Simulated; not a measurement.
# Cost against accuracy in the optics of TiSeS (model structure), part 2 of 2

How far do the settings move the optical read-outs of TiSeS (model structure)? The cell was made here by substitution or stacking, whether or not such a phase is known.

DFT, PBE, plane-wave PAW, default files, scalar-relativistic, independent-particle optical response without local fields.

So far. Step 4 (Settings drawn wide): The strongest peak stays at 1.28 eV, at about the same cost.

## (7) Uniaxial strain, x +6.0 %

Deforming the cell changes overlaps and with them gaps and oscillator strengths.

input.yaml reads:

```yaml
crystal:
  lattice:
    - [3.6812727523, 0.0, 0.0]
    - [-1.8406363762, 3.0076186055, 0.0]
    - [0.0, 0.0, 29.7220332489]
  atoms:
    - { symbol: Se, position: [0.6666666667, 0.3333333333, 0.2691717596] }
    - { symbol: Ti, position: [0.3333333333, 0.6666666667, 0.323954876] }
    - { symbol: S, position: [0.0, 0.0, 0.3690101792] }
  periodic: [true, true, false]
kpoints:
  mp_grid: { grid: [12, 12, 1] }
scf:
  occupations: { method: fermi_dirac, width: 0.1 }
hamiltonian:
  xc: pbe
  pseudopotentials: { kind: paw }
output:
  optics:
    e_range: [0, 10]
    de: 0.05
    sigma: 0.1
    drude_damping: 0.05
    nscf_kmesh: { grid: [20, 20, 1] }
    bands: { spectra_wanted_up_to: 10 }
```

Run with:

```console
$ dft run input.yaml --threads 4 --pin off --max-ram 8192MiB --backend cpu --events-out ev --progress --plain --runs-dir out
```

Numbers of over 12 decimals in the logs are rounded to 6 here.

Log:

```text
[...]
Crystal: 3 atoms, lattice volume = 329.078 Å³
Basis set: ecut = 420 eV, 6387 PW (Γ)
Bands: 21, of which v1, the nominal top of the filled ones, is band 17 counted from 1 (16 counted from 0)
[...]
k-points: 43 of 144 (time reversal used)
[...]
SCF 1 converged in 11 iterations: F = -8874.383225 eV  dr2 = 1.50e-12
[...]
SCF converged after 11 iterations
Free energy (F): -8874.383225 eV
[...]
Fermi energy:    -5.617270 eV
[...]
(head of the table of spectra)
# intraband_term = drude
# n_periodic_directions = 2
[...]
# eps1_interband_at_0_completed(xx yy zz) = 7.715495 11.846802 2.553284
# k_sum = mesh_cells
# eps2_relative_error = 0.0007
# drude_weight_relative_error = 0.0080
# eps1_interband_at_0_relative_error = 0.0037
# f_sum_interband_n_eff(xx yy zz) = 17.410853 17.421851 17.619835
# f_sum_interband_n_eff_momentum_only(xx yy zz) = 17.133674 17.105939 17.343082
# fermi_ev = -5.616513
# fermi_mp_grid = 20 20 1
# fermi_mp_shift = 0 0 0
# occupation_method = fermi_dirac
# smearing_width_ev = 1e-1
# drude_damping_ev = 5e-2
[...]
# drude_plasma_energy_ev(xx yy zz) = 0.854539 0.915598 0.000000
# f_sum_intraband_n_eff(xx yy zz) = 0.174280 0.200076 0.000000
# f_sum_n_eff(xx yy zz) = 17.585133 17.621927 17.619835 of n_electrons = 34.000000
```

The job ended after 2.8 min (4 threads of AMD EPYC 7R43, shared host; peak memory 3.2 GiB; 11 min of CPU time).

Read-outs, printed or worked out from the files:

- strongest absorbance peak: 3.500 eV
- peak absorbance: 16.37 %
- spectra valid up to: 15.34 eV
- program's estimate of the k-sum error in Im epsilon: 0.07 %
- electrons in the f-sum: 17.59

The atoms keep their fractional positions in the strained cell; they aren't relaxed. Bands touch or overlap by little at this level, so the carriers are few and their weight hangs on smearing, mesh and functional.

The strongest peak, at 1.28 eV before, now lies at 3.50 eV, at 2.1 times the base run's time.

## (8) Coarser mesh, 9×9×1

The spectrum is a sum over the zone, so the mesh is the first thing to converge.

input.yaml, the sections that differ from step 7:

```yaml
crystal:
  lattice:
    - [3.472898823, 0.0, 0.0]
    - [-1.7364494115, 3.0076186055, 0.0]
    - [0.0, 0.0, 29.7220332489]
  atoms:
    - { symbol: Se, position: [0.6666666667, 0.3333333333, 0.2691717596] }
    - { symbol: Ti, position: [0.3333333333, 0.6666666667, 0.323954876] }
    - { symbol: S, position: [0.0, 0.0, 0.3690101792] }
  periodic: [true, true, false]
output:
  optics:
    e_range: [0, 10]
    de: 0.05
    sigma: 0.1
    drude_damping: 0.05
    nscf_kmesh: { grid: [9, 9, 1] }
    bands: { spectra_wanted_up_to: 10 }
# kpoints, scf, hamiltonian: as in step 7
```

Log:

```text
[...]
Crystal: 3 atoms, lattice volume = 310.451 Å³
Basis set: ecut = 420 eV, 6045 PW (Γ)
Bands: 21, of which v1, the nominal top of the filled ones, is band 17 counted from 1 (16 counted from 0)
[...]
k-points: 19 of 144 (time reversal used)
[...]
SCF 1 converged in 11 iterations: F = -8874.475949 eV  dr2 = 2.42e-12
[...]
SCF converged after 11 iterations
Free energy (F): -8874.475949 eV
[...]
Fermi energy:    -5.509281 eV
[...]
(head of the table of spectra)
# intraband_term = drude
# n_periodic_directions = 2
[...]
# eps1_interband_at_0_completed(xx yy zz) = 13.600033 13.600033 2.586995
# k_sum = mesh_cells
# eps2_relative_error = 0.0012
# drude_weight_relative_error = 0.0014
# eps1_interband_at_0_relative_error = 0.0039
# f_sum_interband_n_eff(xx yy zz) = 17.428948 17.428948 17.731684
# f_sum_interband_n_eff_momentum_only(xx yy zz) = 17.107747 17.107747 17.447049
# fermi_ev = -5.498431
# fermi_mp_grid = 9 9 1
# fermi_mp_shift = 0 0 0
# occupation_method = fermi_dirac
# smearing_width_ev = 1e-1
# drude_damping_ev = 5e-2
[...]
# drude_plasma_energy_ev(xx yy zz) = 1.121810 1.121810 0.000000
# f_sum_intraband_n_eff(xx yy zz) = 0.283346 0.283346 0.000000
# f_sum_n_eff(xx yy zz) = 17.712294 17.712294 17.731684 of n_electrons = 34.000000
```

It took 37 s on 4 threads; peak memory 1.5 GiB; 2.3 min of CPU time.

Numbers from this step:

- strongest absorbance peak: 1.278 eV
- peak absorbance: 18.37 %
- spectra valid up to: 15.88 eV
- program's estimate of the k-sum error in Im epsilon: 0.12 %
- electrons in the f-sum: 17.71

The absorbance of the free sheet has structure finer than the step of the table below, so its rows give means over 0.5 eV, whole bins alone (the curve runs from 0.3 to 10 eV). Peaks (eV: height): base run 1.30: 18.1, 3.85: 16.4, 5.50: 10.9, 7.65: 8.51; coarser mesh, 9×9×1 1.30: 18.1, 3.85: 16.4, 5.50: 10.9, 7.65: 8.51.

The runs together. The absorbance of the free sheet by photon energy; means over each step:

```csv
photon energy (eV),base run (%),"coarser mesh, 9×9×1 (%)"
1.0,7.54,7.53
1.5,10.0,10.0
2.0,3.77,3.77
2.5,5.81,5.81
3.0,6.03,6.03
3.5,8.77,8.77
4.0,13.8,13.8
4.5,13.0,13.1
5.0,9.51,9.51
5.5,8.31,8.31
6.0,5.62,5.62
6.5,3.89,3.89
7.0,3.32,3.32
7.5,6.54,6.54
8.0,6.18,6.18
8.5,8.05,8.05
9.0,10.9,10.9
9.5,11.2,11.2
```

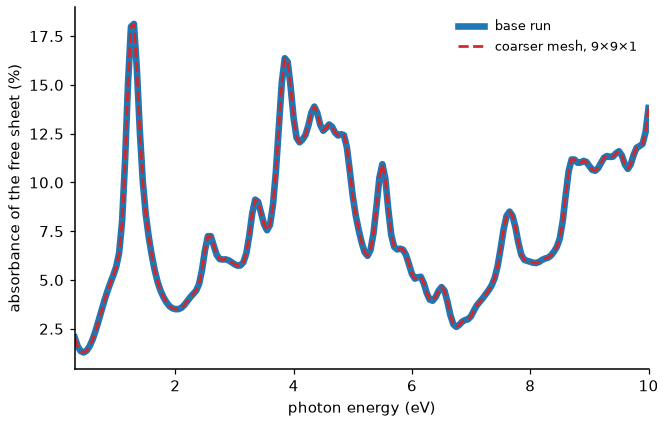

Absorbance of the free sheet, plotted against photon energy.

The strongest peak stays at 1.28 eV, in 45 % of the base run's time.

## (9) Outcome

```yaml
strongest_absorbance_peak: 1.28 eV
peak_absorbance: 18.4 %
```

In words: In the base run the highest peak of the absorbance, the carriers’ rise at the lowest energies apart, is 18.4 % of normally incident light, at 1.28 eV (E ∥ x, up to 10 eV). The carriers' damping of 0.05 eV is typed, not computed; it shapes the response at the lowest energies. The run has no spin polarisation; magnetic order or correlation, untested here, could change the spectrum. In the base run the cell is 29.7 Å high, and the in-plane polarisability is (ε − 1) times that height over 4π; a run in another cell uses its own height. The Fermi-Dirac width of 0.1 eV acts as an electron temperature of 1200 K in the carriers' term.

[Logs are printed without paths, hosts, clocks, repeated set-up lines and the standing remarks that a program may print on its own settings, such as how far it seeks lower states.]

[Hosts, paths, dates, database ids (printed as entryN), source tags and the programs' standing remarks are cut or masked in the printed files.]
